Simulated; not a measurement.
**AlH₂+ (triplet): PBE0, B3LYP, wB97X-V over a scan of the distance Al1–H2, cc-pVTZ**

How well do these functionals follow the top wave-function level for AlH₂+ (triplet) over a scan of the distance Al1–H2?

The runs use an electronic-structure code, Gaussian basis; cc-pVTZ, all electrons in the functionals.

The runs, in order: PBE0, B3LYP, wB97X-V, at 1.382 Å; 1.570 Å; 1.722 Å; 1.887 Å; 2.118 Å; 2.373 Å; 2.798 Å; 3.231 Å; 3.875 Å; 4.586 Å; 5.942 Å.

19 further runs of the same task are left out: 4 for a known fault of the program, 9 that didn't finish, 6 set aside as unsound or not needed.

## 1. The system

The geometry derives from a PBE0/def2-TZVP stationary point (not a proven minimum). One bond is set to the value named and the two fragments are kept rigid.

3 atoms, charge 1, spin multiplicity 3.

Atoms are counted from 1 here; the program's logs count them from 0.

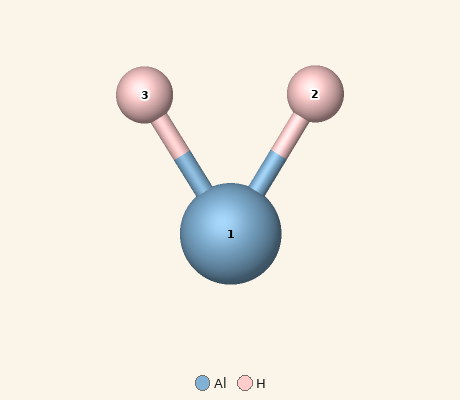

The structure; aluminium light blue, hydrogen pink; atoms are numbered from 1 in the order of the file.

No dispersion term is added; wB97X-V holds VV10 nonlocal correlation. B3LYP takes the VWN-RPA correlation.

The geometry shown and the zero of energy belong to the point 1.722 Å. The yardstick, FCI, and other wave-function levels (R restricted, U unrestricted, valence and pair active spaces) come from earlier runs.

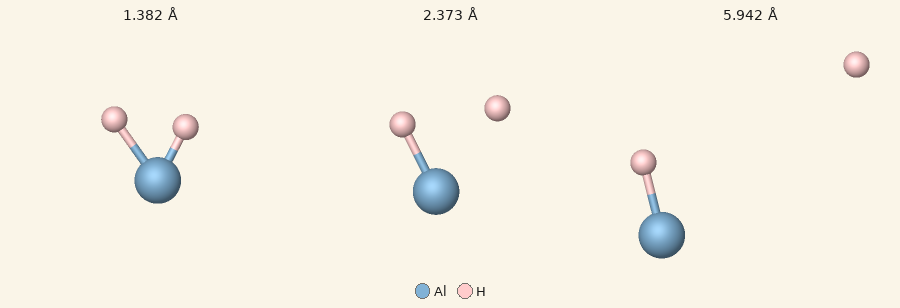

Three points of the scan; sticks are drawn by distance.

## 2. PBE0, 1.382 Å

The input, in.yaml:

```yaml
crystal:
  periodic: [false, false, false]
  atoms:
    - {symbol: Al, position_ang: [0.000000, 0.006177, -0.092011]}
    - {symbol: H, position_ang: [0.000000, 0.728051, 1.086471]}
    - {symbol: H, position_ang: [0.000000, -0.893402, 1.376580]}
basis:
  gaussian: {orbitals: cc-pVTZ}
total_charge: 1
magnetization: {spin_polarized: true, initial_magnetization: 2}
hamiltonian: {xc: {name: PBE0}}
output: {orbitals: {seedname: orbitals}}
```

Command:

```
$ dft run in.yaml --threads 1 --pin off --events-out ev --progress --plain --max-ram 2393MiB
```

Log, cut to the lines that bear on the results:

```text
Functional definition: PBE0
  name "PBE0"
  cite "Adamo & Barone, J. Chem. Phys. 110, 6158 (1999) doi:10.1063/1.478522"
  cite "Perdew, Burke & Ernzerhof, Phys. Rev. Lett. 77, 3865 (1996) doi:10.1103/PhysRevLett.77.3865"
  parent pbe
[...]
405 factors; their error is unknown
[...]
mean field -6613.97910801 eV, -243.0592491034 hartree, gradient 6.1e-5 eV, S^2 2.006430; 0 other end points of the search recorded, 0 dependent functions left out
reference -6613.97913824 eV, -243.0592502141 hartree; 8, 6 occupied and 54, 56 virtual orbitals, 405 factors
Total energy: -6613.97913824 eV, -243.0592502141 hartree
```

Run time: 0.96 s. Hardware: 1 thread of Intel Xeon Platinum 8259CL at 2.50GHz, shared host.

From the report: ⟨S²⟩ of the determinant 2.006 (pure triplet: 2.00).

## 3. PBE0, 1.570 Å

The input, in.yaml:

```yaml
crystal:
  periodic: [false, false, false]
  atoms:
    - {symbol: Al, position_ang: [0.000000, 0.002764, -0.097584]}
    - {symbol: H, position_ang: [0.000000, 0.822838, 1.241213]}
    - {symbol: H, position_ang: [0.000000, -0.896815, 1.371007]}
basis:
  gaussian: {orbitals: cc-pVTZ}
total_charge: 1
magnetization: {spin_polarized: true, initial_magnetization: 2}
hamiltonian: {xc: {name: PBE0}}
output: {orbitals: {seedname: orbitals}}
```

Launched as before.

Log, cut to the lines that bear on the results:

```text
Functional definition: PBE0
  name "PBE0"
  cite "Adamo & Barone, J. Chem. Phys. 110, 6158 (1999) doi:10.1063/1.478522"
  cite "Perdew, Burke & Ernzerhof, Phys. Rev. Lett. 77, 3865 (1996) doi:10.1103/PhysRevLett.77.3865"
  parent pbe
[...]
405 factors; their error is unknown
[...]
mean field -6614.52139496 eV, -243.0791777810 hartree, gradient 2.8e-5 eV, S^2 2.008324; 0 other end points of the search recorded, 0 dependent functions left out
reference -6614.52142483 eV, -243.0791788788 hartree; 8, 6 occupied and 54, 56 virtual orbitals, 405 factors
Total energy: -6614.52142483 eV, -243.0791788788 hartree
```

Run time: 0.93 s. Hardware: 1 thread of Intel Xeon Platinum 8259CL at 2.50GHz, shared host.

From the report: ⟨S²⟩ of the determinant 2.008 (pure triplet: 2.00).

## 4. PBE0, 1.722 Å

The input, in.yaml:

```yaml
crystal:
  periodic: [false, false, false]
  atoms:
    - {symbol: Al, position_ang: [0.000000, 0.000000, -0.102095]}
    - {symbol: H, position_ang: [0.000000, 0.899579, 1.366496]}
    - {symbol: H, position_ang: [0.000000, -0.899579, 1.366496]}
basis:
  gaussian: {orbitals: cc-pVTZ}
total_charge: 1
magnetization: {spin_polarized: true, initial_magnetization: 2}
hamiltonian: {xc: {name: PBE0}}
output: {forces: true, orbitals: {seedname: orbitals}}
```

Launched as before.

Log, cut to the lines that bear on the results:

```text
Functional definition: PBE0
  name "PBE0"
  cite "Adamo & Barone, J. Chem. Phys. 110, 6158 (1999) doi:10.1063/1.478522"
  cite "Perdew, Burke & Ernzerhof, Phys. Rev. Lett. 77, 3865 (1996) doi:10.1103/PhysRevLett.77.3865"
  parent pbe
[...]
405 factors; their error is unknown
[...]
mean field -6614.61201664 eV, -243.0825080664 hartree, gradient 7.1e-6 eV, S^2 2.010601; 0 other end points of the search recorded, 0 dependent functions left out
[...]
reference -6614.61204645 eV, -243.0825091621 hartree; 8, 6 occupied and 54, 56 virtual orbitals, 405 factors
Total energy: -6614.61204645 eV, -243.0825091621 hartree
Atom 0 at     0.000000     0.000000    -0.102095 Å, force    -0.000000    -0.000000    -0.072285 eV/Å
Atom 1 at     0.000000     0.899579     1.366496 Å, force     0.000000     0.012793     0.036142 eV/Å
Atom 2 at     0.000000    -0.899579     1.366496 Å, force    -0.000000    -0.012793     0.036142 eV/Å
Dipole moment:     0.000000     0.000000    -0.042905 e Å
```

Run time: 1.1 s. Hardware: 1 thread of Intel Xeon Platinum 8259CL at 2.50GHz, shared host.

From the report: ⟨S²⟩ of the determinant 2.011 (pure triplet: 2.00).

## 5. PBE0, 1.887 Å

The input, in.yaml:

```yaml
crystal:
  periodic: [false, false, false]
  atoms:
    - {symbol: Al, position_ang: [0.000000, -0.002992, -0.106980]}
    - {symbol: H, position_ang: [0.000000, 0.982664, 1.502135]}
    - {symbol: H, position_ang: [0.000000, -0.902571, 1.361611]}
basis:
  gaussian: {orbitals: cc-pVTZ}
total_charge: 1
magnetization: {spin_polarized: true, initial_magnetization: 2}
hamiltonian: {xc: {name: PBE0}}
output: {orbitals: {seedname: orbitals}}
```

Same command.

Log, cut to the lines that bear on the results:

```text
Functional definition: PBE0
  name "PBE0"
  cite "Adamo & Barone, J. Chem. Phys. 110, 6158 (1999) doi:10.1063/1.478522"
  cite "Perdew, Burke & Ernzerhof, Phys. Rev. Lett. 77, 3865 (1996) doi:10.1103/PhysRevLett.77.3865"
  parent pbe
[...]
405 factors; their error is unknown
[...]
mean field -6614.56730253 eV, -243.0808648534 hartree, gradient 4.4e-5 eV, S^2 2.013227; 0 other end points of the search recorded, 0 dependent functions left out
reference -6614.56733231 eV, -243.0808659477 hartree; 8, 6 occupied and 54, 56 virtual orbitals, 405 factors
Total energy: -6614.56733231 eV, -243.0808659477 hartree
```

It took 0.93 s on 1 thread of Intel Xeon Platinum 8259CL at 2.50GHz, shared host.

From the report: ⟨S²⟩ of the determinant 2.013 (pure triplet: 2.00).

From 1.722 Å: +1.0 kcal/mol.

## 6. PBE0, 2.118 Å

The input, in.yaml:

```yaml
crystal:
  periodic: [false, false, false]
  atoms:
    - {symbol: Al, position_ang: [0.000000, -0.007186, -0.113827]}
    - {symbol: H, position_ang: [0.000000, 1.099131, 1.692270]}
    - {symbol: H, position_ang: [0.000000, -0.906765, 1.354764]}
basis:
  gaussian: {orbitals: cc-pVTZ}
total_charge: 1
magnetization: {spin_polarized: true, initial_magnetization: 2}
hamiltonian: {xc: {name: PBE0}}
output: {orbitals: {seedname: orbitals}}
```

The command is unchanged.

Log, cut to the lines that bear on the results:

```text
Functional definition: PBE0
  name "PBE0"
  cite "Adamo & Barone, J. Chem. Phys. 110, 6158 (1999) doi:10.1063/1.478522"
  cite "Perdew, Burke & Ernzerhof, Phys. Rev. Lett. 77, 3865 (1996) doi:10.1103/PhysRevLett.77.3865"
  parent pbe
[...]
405 factors; their error is unknown
[...]
mean field -6614.44839873 eV, -243.0764952192 hartree, gradient 1.7e-5 eV, S^2 2.015117; 0 other end points of the search recorded, 0 dependent functions left out
reference -6614.44842888 eV, -243.0764963272 hartree; 8, 6 occupied and 54, 56 virtual orbitals, 405 factors
Total energy: -6614.44842888 eV, -243.0764963272 hartree
```

It took 0.94 s on 1 thread of Intel Xeon Platinum 8259CL at 2.50GHz, shared host.

From the report: ⟨S²⟩ of the determinant 2.015 (pure triplet: 2.00).

From 1.722 Å: +3.8 kcal/mol.

Orbitals, density, ELF and potential are computed afterwards from the orbital file.

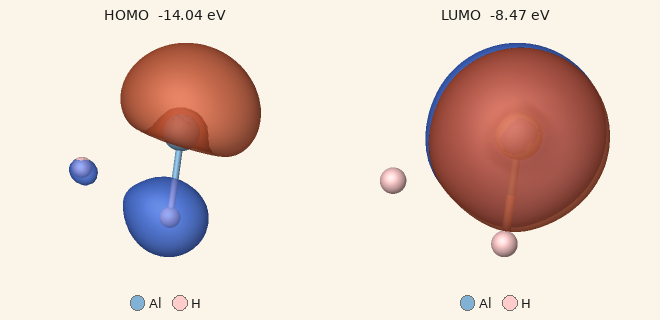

PBE0/cc-pVTZ orbitals (alpha spin) near the gap, drawn at the value that encloses 70 % of each; the two colours are the two signs.

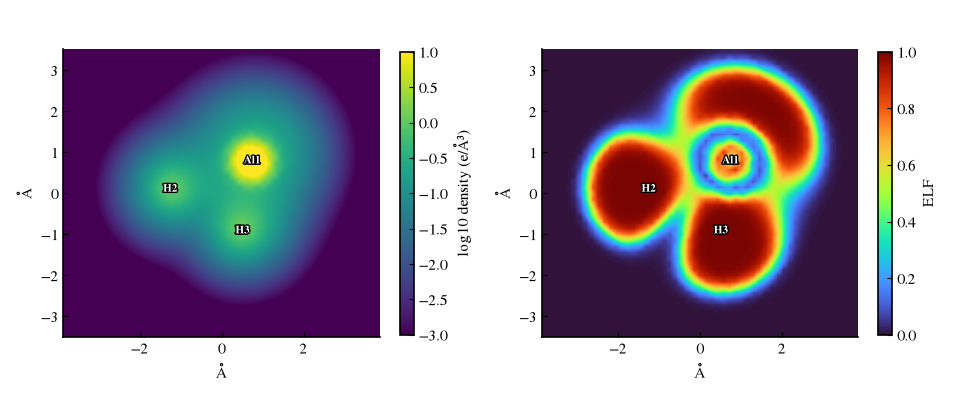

Density (left) and ELF (right) in a plane through or near 3 of the atoms.

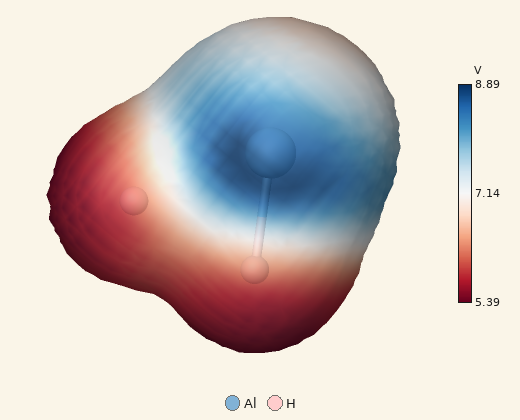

The potential that a unit positive charge feels on the 0.002 e/bohr³ surface, from 5.39 to 8.89 V.

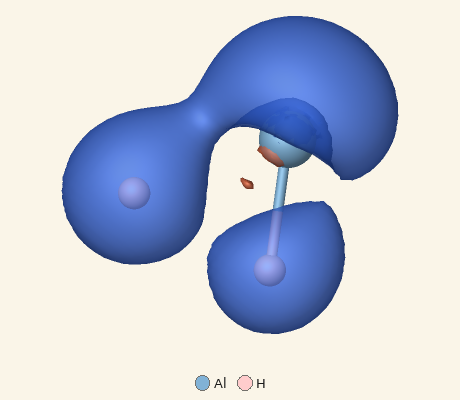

Spin density at ±0.04 e/Å³ (alpha excess blue, beta excess red).

## 7. PBE0, 2.373 Å

The input, in.yaml:

```yaml
crystal:
  periodic: [false, false, false]
  atoms:
    - {symbol: Al, position_ang: [0.000000, -0.011816, -0.121385]}
    - {symbol: H, position_ang: [0.000000, 1.227698, 1.902160]}
    - {symbol: H, position_ang: [0.000000, -0.911395, 1.347206]}
basis:
  gaussian: {orbitals: cc-pVTZ}
total_charge: 1
magnetization: {spin_polarized: true, initial_magnetization: 2}
hamiltonian: {xc: {name: PBE0}}
output: {forces: true, orbitals: {seedname: orbitals}}
```

The command is unchanged.

Log, cut to the lines that bear on the results:

```text
Functional definition: PBE0
  name "PBE0"
  cite "Adamo & Barone, J. Chem. Phys. 110, 6158 (1999) doi:10.1063/1.478522"
  cite "Perdew, Burke & Ernzerhof, Phys. Rev. Lett. 77, 3865 (1996) doi:10.1103/PhysRevLett.77.3865"
  parent pbe
[...]
405 factors; their error is unknown
[...]
mean field -6614.34565274 eV, -243.0727193735 hartree, gradient 4.2e-5 eV, S^2 2.014657; 0 other end points of the search recorded, 0 dependent functions left out
[...]
reference -6614.34568313 eV, -243.0727204904 hartree; 8, 6 occupied and 54, 56 virtual orbitals, 405 factors
Total energy: -6614.34568313 eV, -243.0727204904 hartree
Atom 0 at     0.000000    -0.011816    -0.121385 Å, force    -0.000000    -0.125966     0.995195 eV/Å
Atom 1 at     0.000000     1.227698     1.902160 Å, force    -0.000000    -0.052028    -0.345535 eV/Å
Atom 2 at     0.000000    -0.911395     1.347206 Å, force     0.000000     0.177993    -0.649660 eV/Å
Dipole moment:     0.000000     0.073307    -0.060500 e Å
```

Run time: 1.1 s. Hardware: 1 thread of Intel Xeon Platinum 8259CL at 2.50GHz, shared host.

From the report: ⟨S²⟩ of the determinant 2.015 (pure triplet: 2.00).

From 1.722 Å: +6.1 kcal/mol.

The fields below are evaluated on a grid from the run's orbitals.

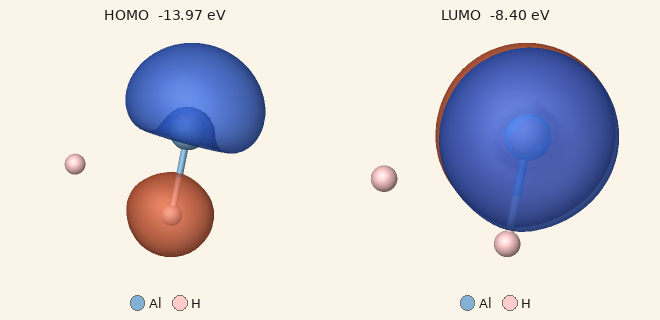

Frontier orbitals at PBE0/cc-pVTZ (alpha spin); each surface holds 70 % of the orbital's density, blue and red mark the sign.

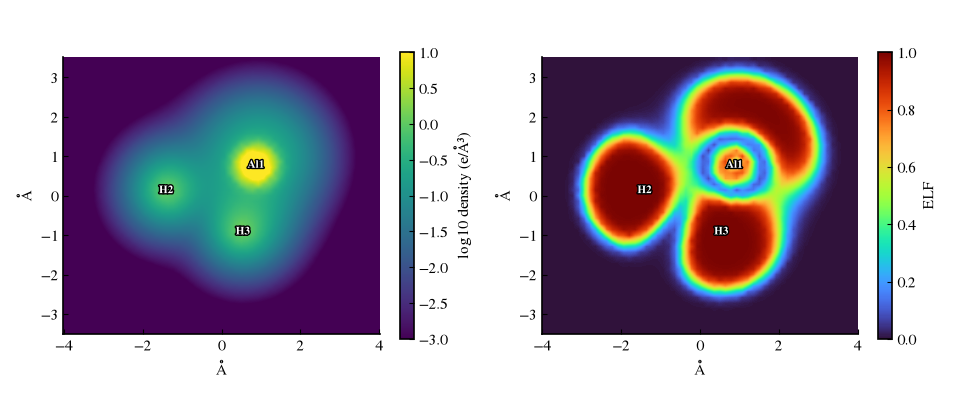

Density (left) and ELF (right) in a plane through or near 3 of the atoms.

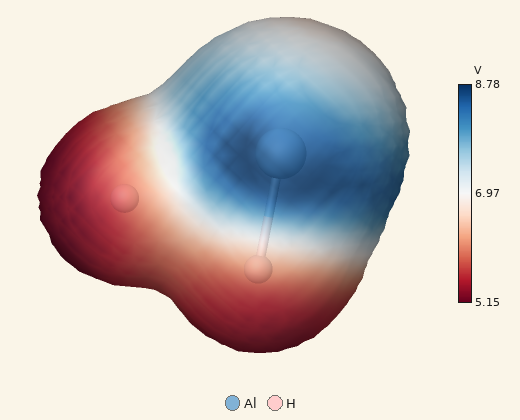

Electrostatic potential on the surface of density 0.002 e/bohr³; red is low, blue high. It runs from 5.15 to 8.78 V.

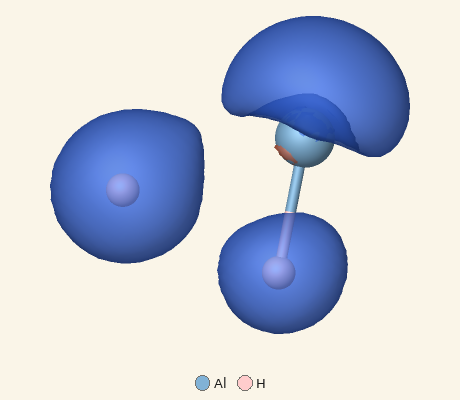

Spin density at ±0.05 e/Å³ (alpha excess blue, beta excess red).

## 8. PBE0, 2.798 Å

The input, in.yaml:

```yaml
crystal:
  periodic: [false, false, false]
  atoms:
    - {symbol: Al, position_ang: [0.000000, -0.019532, -0.133983]}
    - {symbol: H, position_ang: [0.000000, 1.441976, 2.251976]}
    - {symbol: H, position_ang: [0.000000, -0.919111, 1.334608]}
basis:
  gaussian: {orbitals: cc-pVTZ}
total_charge: 1
magnetization: {spin_polarized: true, initial_magnetization: 2}
hamiltonian: {xc: {name: PBE0}}
output: {orbitals: {seedname: orbitals}}
```

The command is unchanged.

Log, cut to the lines that bear on the results:

```text
Functional definition: PBE0
  name "PBE0"
  cite "Adamo & Barone, J. Chem. Phys. 110, 6158 (1999) doi:10.1063/1.478522"
  cite "Perdew, Burke & Ernzerhof, Phys. Rev. Lett. 77, 3865 (1996) doi:10.1103/PhysRevLett.77.3865"
  parent pbe
[...]
405 factors; their error is unknown
[...]
mean field -6614.24436749 eV, -243.0689972094 hartree, gradient 5.4e-5 eV, S^2 2.013569; 0 other end points of the search recorded, 0 dependent functions left out
reference -6614.24439898 eV, -243.0689983666 hartree; 8, 6 occupied and 54, 56 virtual orbitals, 405 factors
Total energy: -6614.24439898 eV, -243.0689983666 hartree
```

Run time: 0.87 s. Hardware: 1 thread of Intel Xeon Platinum 8259CL at 2.50GHz, shared host.

From the report: ⟨S²⟩ of the determinant 2.014 (pure triplet: 2.00).

From 1.722 Å: +8.5 kcal/mol.

## 9. PBE0, 3.231 Å

The input, in.yaml:

```yaml
crystal:
  periodic: [false, false, false]
  atoms:
    - {symbol: Al, position_ang: [0.000000, -0.027394, -0.146817]}
    - {symbol: H, position_ang: [0.000000, 1.660288, 2.608376]}
    - {symbol: H, position_ang: [0.000000, -0.926973, 1.321774]}
basis:
  gaussian: {orbitals: cc-pVTZ}
total_charge: 1
magnetization: {spin_polarized: true, initial_magnetization: 2}
hamiltonian: {xc: {name: PBE0}}
output: {orbitals: {seedname: orbitals}}
```

Same command.

Log, cut to the lines that bear on the results:

```text
Functional definition: PBE0
  name "PBE0"
  cite "Adamo & Barone, J. Chem. Phys. 110, 6158 (1999) doi:10.1063/1.478522"
  cite "Perdew, Burke & Ernzerhof, Phys. Rev. Lett. 77, 3865 (1996) doi:10.1103/PhysRevLett.77.3865"
  parent pbe
[...]
405 factors; their error is unknown
[...]
mean field -6614.18338802 eV, -243.0667562552 hartree, gradient 2.3e-5 eV, S^2 2.013438; 0 other end points of the search recorded, 0 dependent functions left out
reference -6614.18341987 eV, -243.0667574257 hartree; 8, 6 occupied and 54, 56 virtual orbitals, 405 factors
Total energy: -6614.18341987 eV, -243.0667574257 hartree
```

Wall time 0.9 s (1 thread of Intel Xeon Platinum 8259CL at 2.50GHz, shared host).

From the report: ⟨S²⟩ of the determinant 2.013 (pure triplet: 2.00).

From 1.722 Å: +9.9 kcal/mol.

## 10. PBE0, 3.875 Å

The input, in.yaml:

```yaml
crystal:
  periodic: [false, false, false]
  atoms:
    - {symbol: Al, position_ang: [0.000000, -0.039087, -0.165906]}
    - {symbol: H, position_ang: [0.000000, 1.984982, 3.138450]}
    - {symbol: H, position_ang: [0.000000, -0.938666, 1.302685]}
basis:
  gaussian: {orbitals: cc-pVTZ}
total_charge: 1
magnetization: {spin_polarized: true, initial_magnetization: 2}
hamiltonian: {xc: {name: PBE0}}
output: {forces: true, orbitals: {seedname: orbitals}}
```

Same command.

Log, cut to the lines that bear on the results:

```text
Functional definition: PBE0
  name "PBE0"
  cite "Adamo & Barone, J. Chem. Phys. 110, 6158 (1999) doi:10.1063/1.478522"
  cite "Perdew, Burke & Ernzerhof, Phys. Rev. Lett. 77, 3865 (1996) doi:10.1103/PhysRevLett.77.3865"
  parent pbe
[...]
405 factors; their error is unknown
[...]
mean field -6614.13605600 eV, -243.0650168357 hartree, gradient 3.1e-5 eV, S^2 2.013526; 0 other end points of the search recorded, 0 dependent functions left out
[...]
reference -6614.13608877 eV, -243.0650180398 hartree; 8, 6 occupied and 54, 56 virtual orbitals, 405 factors
Total energy: -6614.13608877 eV, -243.0650180398 hartree
Atom 0 at     0.000000    -0.039087    -0.165906 Å, force    -0.000000    -0.357802     0.688672 eV/Å
Atom 1 at     0.000000     1.984982     3.138450 Å, force     0.000000    -0.018688    -0.043905 eV/Å
Atom 2 at     0.000000    -0.938666     1.302685 Å, force     0.000000     0.376489    -0.644767 eV/Å
Dipole moment:    -0.000000    -0.045126    -0.252281 e Å
```

It took 1.1 s on 1 thread of Intel Xeon Platinum 8259CL at 2.50GHz, shared host.

From the report: ⟨S²⟩ of the determinant 2.014 (pure triplet: 2.00).

From 1.722 Å: +11.0 kcal/mol.

## 11. PBE0, 4.586 Å

The input, in.yaml:

```yaml
crystal:
  periodic: [false, false, false]
  atoms:
    - {symbol: Al, position_ang: [0.000000, -0.051996, -0.186981]}
    - {symbol: H, position_ang: [0.000000, 2.343457, 3.723672]}
    - {symbol: H, position_ang: [0.000000, -0.951575, 1.281610]}
basis:
  gaussian: {orbitals: cc-pVTZ}
total_charge: 1
magnetization: {spin_polarized: true, initial_magnetization: 2}
hamiltonian: {xc: {name: PBE0}}
output: {orbitals: {seedname: orbitals}}
```

The command is unchanged.

Log, cut to the lines that bear on the results:

```text
Functional definition: PBE0
  name "PBE0"
  cite "Adamo & Barone, J. Chem. Phys. 110, 6158 (1999) doi:10.1063/1.478522"
  cite "Perdew, Burke & Ernzerhof, Phys. Rev. Lett. 77, 3865 (1996) doi:10.1103/PhysRevLett.77.3865"
  parent pbe
[...]
405 factors; their error is unknown
[...]
mean field -6614.11383799 eV, -243.0642003388 hartree, gradient 3.5e-5 eV, S^2 2.013565; 0 other end points of the search recorded, 0 dependent functions left out
reference -6614.11387171 eV, -243.0642015778 hartree; 8, 6 occupied and 54, 56 virtual orbitals, 405 factors
Total energy: -6614.11387171 eV, -243.0642015778 hartree
```

Wall time 1.1 s (1 thread of Intel Xeon Platinum 8259CL at 2.50GHz, shared host).

From the report: ⟨S²⟩ of the determinant 2.014 (pure triplet: 2.00).

From 1.722 Å: +11.5 kcal/mol.

## 12. PBE0, 5.942 Å

The input, in.yaml:

```yaml
crystal:
  periodic: [false, false, false]
  atoms:
    - {symbol: Al, position_ang: [0.000000, -0.076616, -0.227174]}
    - {symbol: H, position_ang: [0.000000, 3.027130, 4.839790]}
    - {symbol: H, position_ang: [0.000000, -0.976195, 1.241417]}
basis:
  gaussian: {orbitals: cc-pVTZ}
total_charge: 1
magnetization: {spin_polarized: true, initial_magnetization: 2}
hamiltonian: {xc: {name: PBE0}}
output: {orbitals: {seedname: orbitals}}
```

Same command.

Log, cut to the lines that bear on the results:

```text
Functional definition: PBE0
  name "PBE0"
  cite "Adamo & Barone, J. Chem. Phys. 110, 6158 (1999) doi:10.1063/1.478522"
  cite "Perdew, Burke & Ernzerhof, Phys. Rev. Lett. 77, 3865 (1996) doi:10.1103/PhysRevLett.77.3865"
  parent pbe
[...]
405 factors; their error is unknown
[...]
mean field -6614.10186122 eV, -243.0637602004 hartree, gradient 2.3e-5 eV, S^2 2.013586; 0 other end points of the search recorded, 0 dependent functions left out
reference -6614.10189795 eV, -243.0637615502 hartree; 8, 6 occupied and 54, 56 virtual orbitals, 405 factors
Total energy: -6614.10189795 eV, -243.0637615502 hartree
```

Run time: 0.9 s. Hardware: 1 thread of Intel Xeon Platinum 8259CL at 2.50GHz, shared host.

From the report: ⟨S²⟩ of the determinant 2.014 (pure triplet: 2.00).

From 1.722 Å: +11.8 kcal/mol.

## 13. B3LYP, 1.382 Å

The input, in.yaml:

```yaml
crystal:
  periodic: [false, false, false]
  atoms:
    - {symbol: Al, position_ang: [0.000000, 0.006177, -0.092011]}
    - {symbol: H, position_ang: [0.000000, 0.728051, 1.086471]}
    - {symbol: H, position_ang: [0.000000, -0.893402, 1.376580]}
basis:
  gaussian: {orbitals: cc-pVTZ}
total_charge: 1
magnetization: {spin_polarized: true, initial_magnetization: 2}
hamiltonian: {xc: {name: B3LYP}}
```

Launched as before.

Log, cut to the lines that bear on the results:

```text
Functional definition: B3LYP
  name "B3LYP"
  cite "Stephens, Devlin, Chabalowski & Frisch, J. Phys. Chem. 98, 11623 (1994) doi:10.1021/j100096a001"
  cite "Becke, Phys. Rev. A 38, 3098 (1988) doi:10.1103/PhysRevA.38.3098"
  cite "Lee, Yang & Parr, Phys. Rev. B 37, 785 (1988) doi:10.1103/PhysRevB.37.785"
  cite "Vosko, Wilk & Nusair, Can. J. Phys. 58, 1200 (1980) doi:10.1139/p80-159"
[...]
405 factors; their error is unknown
[...]
mean field -6617.82105541 eV, -243.2004380663 hartree, gradient 3.2e-5 eV, S^2 2.005566; 0 other end points of the search recorded, 0 dependent functions left out
reference -6617.82125062 eV, -243.2004452399 hartree; 8, 6 occupied and 54, 56 virtual orbitals, 405 factors
Total energy: -6617.82125062 eV, -243.2004452399 hartree
```

Run time: 1.1 s. Hardware: 1 thread of Intel Xeon Platinum 8259CL at 2.50GHz, shared host.

From the report: ⟨S²⟩ of the determinant 2.006 (pure triplet: 2.00).

[end of part 1 of 3]
